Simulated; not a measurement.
# O_i (8-fold void) in SiO2 (P3_221), charge −1, part 2 of 2

Wanted: the geometry of O_i (8-fold void) at charge −1 in SiO2 (P3_221), and the states that it brings. We take a cell of 72 host atoms with 1 O put in.

Plane-wave PAW DFT, PBEsol; relaxation and single points of a defect supercell at fixed charge in a uniform background.

So far: Starting point; Relaxing the atoms, PBEsol.

### 2. Relaxing the atoms, PBEsol (continued)

Level of this step: plane-wave PAW DFT, PBEsol; relaxation of all atoms of a defect supercell at fixed charge in a uniform background.

Relaxation path:

| step | energy less that of the first step (eV) | largest force component (eV/Å) |
| --- | --- | --- |
| 1 | 0.0000 | 4.7244 |
| 2 | -2.2709 | 3.8305 |
| 3 | -4.3672 | 0.8784 |
| 4 | -4.8514 | 0.5144 |
| 5 | -5.0316 | 0.7950 |
| 6 | -5.0667 | 1.2117 |
| 7 | -5.2656 | 0.3133 |
| 8 | -5.2631 | 0.7423 |
| 9 | -5.3120 | 0.2528 |
| 10 | -5.3435 | 0.2635 |
| 11 | -5.3963 | 0.1798 |
| 12 | -5.4217 | 0.4696 |
| 13 | -5.4875 | 0.5055 |
| 14 | -5.5641 | 0.2214 |
| 15 | -5.6163 | 0.2673 |
| 16 | -5.6672 | 0.4099 |
| 17 | -5.7445 | 0.7049 |
| 18 | -5.8437 | 0.5760 |
| 19 | -5.8892 | 0.2043 |
| 20 | -5.8914 | 0.1744 |
| 21 | -5.8947 | 0.0519 |
| 22 | -5.8956 | 0.0181 |

Relaxation step 8 was tried and not accepted.

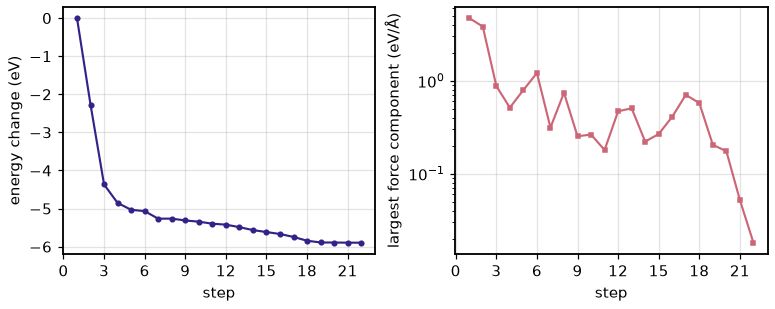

Energy and largest force along the relaxation.

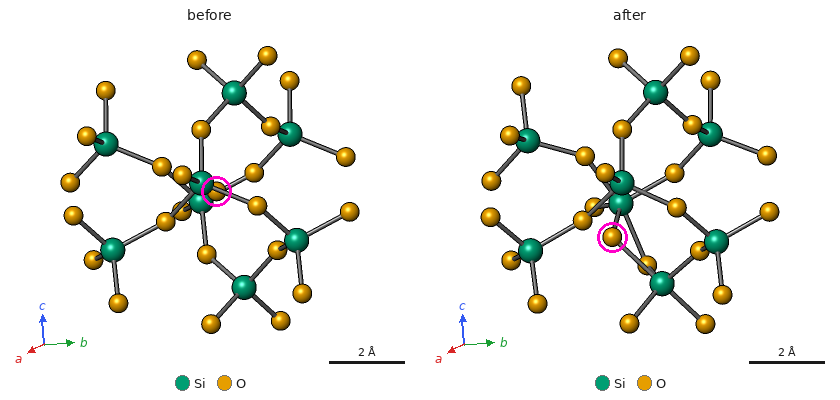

Before and after: the atoms that start within 5 Å of the centre. O73, which moves most, is ringed if it is among them.

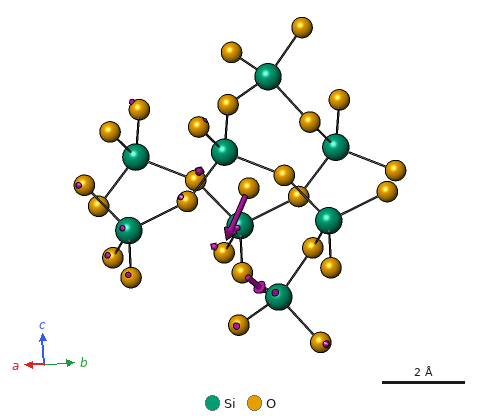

Displacements in the relaxation from the typed sites near the centre, scaled, the mean shift taken out; the longest in the cell stands for 1.65 Å.

The atoms that moved most (Å, from the sites as typed, ahead of the random displacement, the mean shift of all atoms taken out):

| atom | dx | dy | dz | length |
| --- | --- | --- | --- | --- |
| O73 | -0.107 | -0.890 | -1.386 | 1.651 |
| O45 | -0.876 | 0.103 | -0.529 | 1.028 |
| O59 | -0.220 | -0.016 | 0.231 | 0.320 |
| O58 | 0.155 | -0.142 | 0.145 | 0.256 |
| O42 | -0.046 | 0.221 | -0.070 | 0.237 |
| Si1 | -0.127 | -0.143 | 0.068 | 0.203 |
| O44 | 0.084 | 0.170 | -0.034 | 0.193 |
| O6 | -0.122 | -0.128 | -0.014 | 0.177 |

The largest force component ends at 0.0181 eV/Å, within the tolerance of 0.02 eV/Å. The energy fell by 5.90 eV, counted from the randomly displaced start.

Neighbours of O73 at the end:

| atom | distance (Å) |
| --- | --- |
| Si39 | 1.708 |
| Si1 | 1.826 |
| O45 | 2.006 |
| O59 | 2.436 |
| O6 | 2.525 |
| O4 | 2.562 |
| O7 | 2.802 |
| O43 | 2.864 |

Among the atoms that came to bonding distance: Si1–O73 1.83 Å (from 2.79); Si39–O73 1.71 Å (from 2.48).

### 3. Single point on the relaxed structure

The relaxed structure is kept and the sampling changed to a 2×2×2 shifted mesh. This run also reports how far each state near the gap is spread, and the spin density at the nuclei.

The sampling is now a 2×2×2 shifted mesh.

File qm1_M1.point/input.yaml:

```yaml
crystal:
  checkpoint: "../qm1_M1.relax.run"
  host: checkpoint
total_charge: -1
basis:
  ecutwfc: 420
  xc_grid: 2
hamiltonian:
  xc: pbesol
kpoints:
  mp_grid: { grid: [2, 2, 2], shift: [0.5, 0.5, 0.5] }
magnetization:
  spin_polarized: true
  initial_magnetization: 1
  spin_locking: { lock_magnetization: hard }
scf:
  occupations: { method: fermi_dirac, width: 0.01 }
  max_iter: 80
output:
  forces: true
  eigenvalues: true
  charged_corrections:
    epsilon: [2.49, 2.49, 2.52]
    static_epsilon: [4.62, 4.62, 4.85]
    defect_position: [1.0, 0.173757, 0.416667]
  eigenstates: { localisation: true }
  populations: true
  efg: {}
checkpoint:
  read: "../qm1_M1.relax.run"
  write: "../qm1_M1.point.run"
  compress: false
  write_wavefunctions: false
  write_every: 100000
```

Launch:

```
$ dft run input.yaml --threads 8 --pin off --max-ram 22609MiB --backend cpu --events-out ev --progress --plain --runs-dir out
```

Numbers of over 12 decimals in the logs are rounded to 6 here.

Output:

```text
[...]
crystal.checkpoint: the structure is that of <dir>, a `relax` run, at its step 22: its result, under pbesol at a charge of -1 e; 73 atoms read, 0 with a starting moment; crystal.structure_sha256 for this input is
[...]
Crystal: 73 atoms, lattice volume = 922.944 Å³
Basis set: ecut = 420 eV, 18049 PW (Γ), exchange–correlation on 144×144×150 points (8 copies of the dense FFT grid, shifted against one another)
Bands: 269, of which v1, the nominal top of the filled ones, is band 196 counted from 1 (195 counted from 0)
Symmetry: 1 space group operations
[...]
k-points: 4 of 8 (time reversal used)
[...]
Stability of the state it starts from, as read at its close in the collinear treatment: not read negative (Ritz values of 1 − χ₀K, real part plus size of imaginary part, from 1.0 to 1.3, by its mixing steps under no symmetry); [...]
Starting moments: Σ|m| = 1 μB on 73 of 73 sites; this step starts from the density that it was given
[...]
iter 1 solved again at ethr=2.92e-7 eV; its pass at ethr=3.10e-3 eV (dr2=1.14e-3 eV) is discarded
[...]
SCF iter   5: F=-42470.286788 eV  HF=-42470.286788 eV  |F-HF|=1.43e-8  |Δ(HF+E_count)|=   1.82e-8  Δρ=9.52e-7 (↑9.21e-7 ↓9.52e-7)  dr2=3.31e-8  dr2_m=1.99e-10  M=1.000 μB ∫|m|=1.102 μB  ethr=2.56e-11  ⟨swp⟩=7.1  Hψ=6411  notcnv=0
SCF 1 converged in 5 iterations: F = -42470.286788 eV  dr2 = 3.31e-8
[...]
SCF converged after 5 iterations
Magnetization: 1.0000 μB (196.0000 up, 195.0000 down)
Absolute magnetization: 1.1034 μB (∫|ρ↑−ρ↓|, with the PAW one-centre terms)
[...]
Per-site moments (μB) at R_I (Å): [(-0.00212748, 0.683155), (-7.053351998428845e-5, 0.661861), (3.4387901680048045e-5, 0.665274), [... 70 left out ...]
Free energy (F): -42470.286788 eV
[...]
Internal energy: -42470.286788 eV  (E = F + TS)
E sigma→0 (E₀):  -42470.286788 eV
Fermi energy:    4.105168 (↑ 5.933795, ↓ 3.964771) eV
[...]
--- Forces (eV/Å), atoms counted from 1 ---
  atom   1  Si    -0.02130386    -0.00819566     0.01404943
  atom   2  Si     0.00044304     0.00031403     0.00429781
  [... 1 atom left out ...]
  atom   4  O      0.00244201     0.00091840     0.00012546
  atom   5  O      0.00521435    -0.00543238     0.00536399
  [... 1 atom left out ...]
  atom   7  O     -0.00404988     0.00392798     0.00691016
  [... 3 atoms left out ...]
  atom  11  Si    -0.00464437     0.00243777    -0.00613097
  [... 3 atoms left out ...]
  atom  15  O      0.00577505    -0.00139031    -0.00423032
  [... 23 atoms left out ...]
  atom  39  Si     0.00439851     0.00269769    -0.00200064
  [... 13 atoms left out ...]
  atom  53  O      0.00483056    -0.00105848     0.00316715
  [... 5 atoms left out ...]
  atom  59  O      0.00032251    -0.00710136     0.00349445
  [... 13 atoms left out ...]
  atom  73  O      0.00024758    -0.00069305    -0.00383234
  max |Σ_I F_I| component: 7.71e-5 eV/Å
--- PAW observables at the nuclei: V_zz in 10²¹ V/m², potentials from the cell's mean, atoms counted from 1 ---
  atom   1  Si V_zz =    -1.680002   η = 0.9113   by run symmetry: allowed
            electrostatic potential = -1354.929767 V   contact ρ = 12751.453411 e/Å³   contact ρ_s (e/Å³): all electrons -0.283561, valence -0.281751
  [... 4 lines on atoms farther from the defect left out ...]
  atom   4  O  V_zz =    +9.787465   η = 0.3828   by run symmetry: allowed
[...]
atom   5  O  V_zz =    +9.388563   η = 0.1966   by run symmetry: allowed
[...]
atom   7  O  V_zz =    +9.575182   η = 0.0893   by run symmetry: allowed
[...]
atom  11  Si V_zz =    +1.116465   η = 0.5357   by run symmetry: allowed
[...]
atom  15  O  V_zz =    +9.371447   η = 0.1877   by run symmetry: allowed
[...]
atom  39  Si V_zz =    +1.153235   η = 0.9891   by run symmetry: allowed
[...]
atom  53  O  V_zz =    +9.281456   η = 0.2326   by run symmetry: allowed
[...]
atom  59  O  V_zz =    +8.676269   η = 0.4069   by run symmetry: allowed
[...]
atom  73  O  V_zz =   -10.441867   η = 0.9300   by run symmetry: allowed
[...]
F Makov-Payne    = n/a  (the rows are of the electrons' constant alone; dft place-levels tells what screens the charge)
[...]
--- Band table (eV; the first three rows and the last of 8) ---
[...]
[... further k-points left out ...]
--- Löwdin populations: 73 sites ---
  site symbol       q [e]    m [muB]
     0     Si      2.3071    -0.0197
     1     Si      2.2451    -0.0002
  [... 1 atom left out ...]
     3      O      6.7761    -0.0005
     4      O      6.7802    -0.0000
  [... 1 atom left out ...]
     6      O      6.7699     0.0083
  [... 3 atoms left out ...]
    10     Si      2.2391    -0.0001
  [... 3 atoms left out ...]
    14      O      6.7770     0.0000
  [... 23 atoms left out ...]
    38     Si      2.3074    -0.0204
  [... 13 atoms left out ...]
    52      O      6.7772     0.0000
  [... 5 atoms left out ...]
    58      O      6.7808     0.0075
  [... 13 atoms left out ...]
    72      O      6.5704     0.5253
  spilling = 0.013654 (of n_electrons = 391.000000)
```

It took 86 s on 8 threads of Arm Neoverse V2, shared host; peak memory 8.1 GiB.

Reading the cycles: dr2 is the Hartree energy of the density residual (eV), the measure of convergence; HF is the Harris–Foulkes estimate of the energy, which meets the free energy F at convergence.

Under PBEsol at a 2×2×2 shifted mesh the largest force component on this structure is 0.02 eV/Å.

From eigenstates.tsv, first k-point; energies on the run's zero. The participation number counts the atoms that a state is spread over, of 73; bands count from 0.

| spin | band | energy (eV) | occupation | participation | largest share on | share |
| --- | --- | --- | --- | --- | --- | --- |
| down | 189 | 2.331 | 1.00 | 22.6 | O44 | 0.12 |
| down | 190 | 2.416 | 1.00 | 10.6 | O59 | 0.22 |
| down | 191 | 2.462 | 1.00 | 17.6 | O6 | 0.14 |
| down | 192 | 2.687 | 1.00 | 7.4 | O44 | 0.31 |
| down | 193 | 2.842 | 1.00 | 8.2 | O59 | 0.23 |
| down | 194 | 3.077 | 1.00 | 3.6 | O73 | 0.42 |
| down | 195 | 4.856 | 0.00 | 2.5 | O73 | 0.47 |
| down | 196 | 8.934 | 0.00 | 66.1 | O32 | 0.02 |
| down | 197 | 9.557 | 0.00 | 49.9 | O49 | 0.03 |
| down | 198 | 9.693 | 0.00 | 47.5 | O13 | 0.04 |
| down | 199 | 9.796 | 0.00 | 65.4 | O25 | 0.02 |
| up | 190 | 2.397 | 1.00 | 17.8 | O59 | 0.16 |
| up | 191 | 2.410 | 1.00 | 22.8 | O59 | 0.10 |
| up | 192 | 2.631 | 1.00 | 7.3 | O44 | 0.31 |
| up | 193 | 2.693 | 1.00 | 6.7 | O45 | 0.26 |
| up | 194 | 2.827 | 1.00 | 8.0 | O73 | 0.22 |
| up | 195 | 3.355 | 1.00 | 2.9 | O73 | 0.42 |
| up | 196 | 8.928 | 0.00 | 66.3 | O32 | 0.02 |
| up | 197 | 9.552 | 0.00 | 50.0 | O49 | 0.03 |
| up | 198 | 9.686 | 0.00 | 48.0 | O13 | 0.04 |
| up | 199 | 9.793 | 0.00 | 65.7 | O25 | 0.02 |
| up | 200 | 10.224 | 0.00 | 51.6 | O9 | 0.03 |

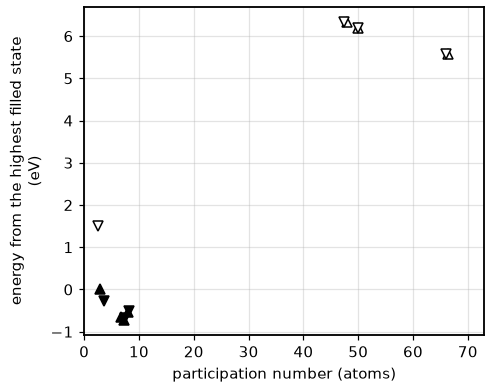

States next to the filling edge at the first k-point: energy against spread. Filled marks are occupied, open marks empty; triangles up and down are the spins.

Under PBEsol at the first k-point of a 2×2×2 shifted mesh, the highest filled state is spin up, spread over 3 of 73 atoms, and the lowest empty one, 1.50 eV above it, is spin down, spread over 2 of 73 atoms.

Löwdin populations of the atoms near the centre, and their excess over far atoms of the same element, which can also hold differences between inequivalent host sites (the log counts sites from 0):

| atom | distance from the centre (Å) | electrons | excess |
| --- | --- | --- | --- |
| O73 | 1.65 | 6.570 | -0.207 |
| O4 | 2.31 | 6.776 | -0.001 |
| O53 | 2.33 | 6.777 | 0.000 |
| Si39 | 2.39 | 2.307 | 0.064 |
| O15 | 2.39 | 6.777 | 0.000 |
| O7 | 2.41 | 6.770 | -0.007 |
| O59 | 2.42 | 6.781 | 0.004 |
| Si11 | 2.50 | 2.239 | -0.004 |

The largest moments in the atoms' spheres: O73 0.41, O45 0.38, O42 0.02, O7 0.01, O44 0.01, O59 0.01 μB.

Isotropic hyperfine couplings from the contact spin densities (Fermi contact term with core polarisation, no dipolar part), the largest:

| atom | isotope | distance from the centre (Å) | contact spin density (e/Å³) | A (MHz) |
| --- | --- | --- | --- | --- |
| Si1 | 29Si | 2.71 | -0.284 | 37.3 |
| Si39 | 29Si | 2.39 | -0.271 | 35.7 |
| O42 | 17O | 5.17 | 0.117 | -10.5 |
| O45 | 17O | 3.20 | 0.0944 | -8.5 |
| O73 | 17O | 1.65 | 0.0760 | -6.8 |
| O7 | 17O | 2.41 | 0.0678 | -6.1 |
| O6 | 17O | 3.54 | -0.0338 | 3.0 |
| O4 | 17O | 2.31 | -0.0235 | 2.1 |
| O43 | 17O | 2.72 | -0.0215 | 1.9 |
| O58 | 17O | 4.03 | -0.0144 | 1.3 |

### 4. Outcome

```yaml
charge: −1
total_moment: 1.00 μB, locked in the input
energy_gained_in_the_first_finished_relaxation_of_this_state_as_set_up: 5.90 eV, from the start as set up
largest_displacement_from_the_places_given_at_the_start: 1.65 Å
neighbours_of_o73: Si 1.71, Si 1.83, O 2.01, O 2.44, O 2.53, O 2.56 Å
highest_filled_state_at_the_first_k_point: spin up, spread over 3 of 73 atoms
lowest_empty_state_at_the_first_k_point: 1.50 eV above it, spin down, spread over 2 of 73 atoms
largest_moment_in_an_atom_s_sphere: 0.41 μB on O73; 1 other comes within a tenth of that
largest_contact_hyperfine_coupling: 37 MHz (29Si, Si1)
```

At charge −1 the cell relaxes by 5.90 eV from its start (a figure that depends in part on that start) in its first finished relaxation; after the last one (PBEsol) atoms stand up to 1.65 Å from the places given at the start; at the first k-point the highest filled state is spread over 3 of 73 atoms and the lowest empty one lies 1.50 eV above it. The energy fell by 5.896 eV from the randomly displaced start; against the sites as typed, O73 ends farthest off, by 1.65 Å, once the mean shift is taken out. O73 ends 1.65 Å from where it was put, so the defect's name tells the start alone. What this leaves open: PBEsol makes the gap too small and tends to spread out bound carriers.

[Logs are printed without paths, hosts, clocks, repeated set-up lines and the standing remarks that a program may print on its own settings, such as how far it seeks lower states.]

[Hosts, paths, dates, database ids (printed as entryN), source tags and the programs' standing remarks are cut or masked in the printed files.]

[A defect's name tells the site on which it was built; relaxed atoms can leave that site.]

[For some hosts the program warned that the k-mesh of the response run may be too coarse for force constants and the static dielectric constant; such warnings are not shown here.]
